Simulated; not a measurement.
# How GaSb expands on heating

GaSb in the cubic space group F4̄3m, a = 6.049 Å. Computed with LDA phonons from the program in the quasi-harmonic approximation.

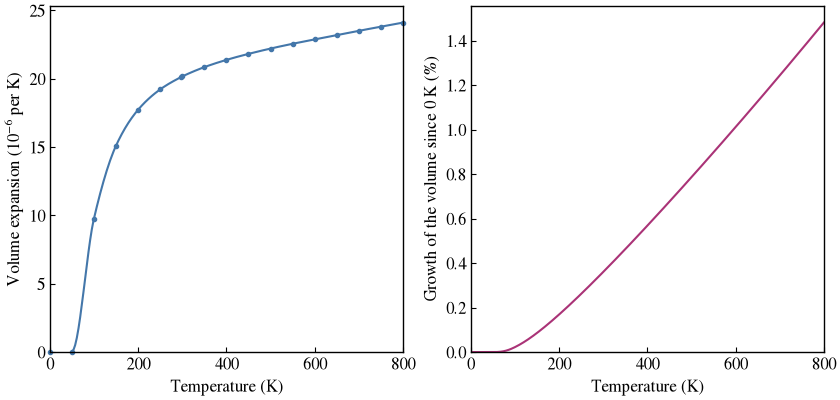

At 300 K the volume grows by 20.2 × 10⁻⁶ per kelvin, which is 6.7 × 10⁻⁶ for a length. From 0 to 800 K the volume grows by 1.48 % in all. These are quasi-harmonic values: phonons at several volumes, no other anharmonic effects.

Cost of the run (DFPT phonons and thermal expansion, LDA, GaSb, 2 atoms, k-mesh 12×12×12, cutoff 487.2 eV, q-mesh 4×4×4): 29 min of wall time on 8 threads of Arm Neoverse V1, shared host.
